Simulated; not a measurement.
# SiP+ (triplet): inputs that go wrong at distance Si1–P2 = 5.978 Å

3 inputs are run for SiP+ (triplet) as typed; the log has to tell whether the result can be used and what must change.

The runs use an electronic-structure code, Gaussian basis; the settings change from run to run.

20 further runs of the same task are left out: 2 for a known fault of the program, 17 that didn't finish, 1 set aside as unsound or not needed.

### 1 The system

The geometry derives from a PBE0/def2-TZVP stationary point (not a proven minimum). One bond is set to the value named and the two fragments are kept rigid.

2 atoms, charge 1, spin multiplicity 3.

Atoms are counted from 1 here; the program's logs count them from 0.

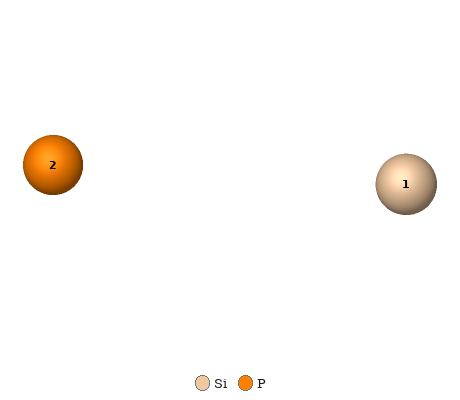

The structure; silicon light orange, phosphorus orange; atoms are numbered from 1 in the order of the file.

### 2 Input 1

File in.yaml:

```yaml
crystal:
  periodic: [false, false, false]
  atoms:
    - {symbol: Si, position_ang: [0.050000, 0.300000, 6.278000]}
    - {symbol: P, position_ang: [0.000000, 0.000000, 5.978000]}
basis:
  gaussian: {orbitals: 6-31G}
total_charge: 1
magnetization: {spin_polarized: false, initial_magnetization: 2}
correlation: {method: fic_mrcisd_q, electrons: outside_noble_gas, active_space: {window: {electrons: 8, orbitals: 5}}}
scf: {lower_state_search: off}
```

Command:

```bash
dft run in.yaml --threads 1 --pin off --events-out ev --progress --plain --max-ram 2393MiB
```

Output (excerpt; [...] marks lines left out):

```text
Functional definition: HF
  name "HF"
  cite "Fock, Z. Phys. 61, 126 (1930) doi:10.1007/BF01340294"
  parent pbe
[...]
299 factors; integrals over basis functions are off by at most 1.7e-5 eV
[...]
a density is far from that of the atoms, so the factors are made again for it
325 factors; integrals over basis functions are off by at most 1.7e-5 eV
[...]
mean field -16094.02936048 eV, -591.4446700728 hartree, gradient 5.2e-6 eV, S^2 2.000000; 1 other end points of the search recorded, 0 dependent functions left out
reference -16094.02936048 eV, -591.4446700728 hartree; 15, 13 occupied and 11, 13 virtual orbitals, 325 factors
state -16094.02936048 eV, -591.4446700728 hartree
contracted CI cycle   1: correlation 0.00000000 eV, 0.0000000000 hartree, residual 6.35e0 eV
contracted CI cycle   2: correlation -0.69365926 eV, -0.0254915077 hartree, residual 1.01e0 eV
contracted CI cycle   3: correlation -0.71545803 eV, -0.0262925976 hartree, residual 1.87e-1 eV
contracted CI cycle   4: correlation -0.71626319 eV, -0.0263221869 hartree, residual 3.23e-2 eV
contracted CI cycle   5: correlation -0.71628283 eV, -0.0263229084 hartree, residual 6.24e-3 eV
contracted CI cycle   6: correlation -0.71628375 eV, -0.0263229423 hartree, residual 1.41e-3 eV
state -16094.02936048 eV, -591.4446700728 hartree; corrected -16094.75723872 eV, -591.4714191048 hartree
Total energy: -16094.75723872 eV, -591.4714191048 hartree
Checks for a lower state left out: stability, starts, cluster_reference, orbital_swaps, neighbouring_geometries, increment
```

Run time: 0.63 s. Hardware: 1 thread of Arm Neoverse V2, shared host.

What is wrong: The run converged, which proves nothing about the input. One atom lies on top of another. The shortest distance is 0.43 Å, against 5.98 Å in the geometry of step 1. Its energy belongs to another geometry. Cure: restore its position.

(Continued in part 2 of 3.)
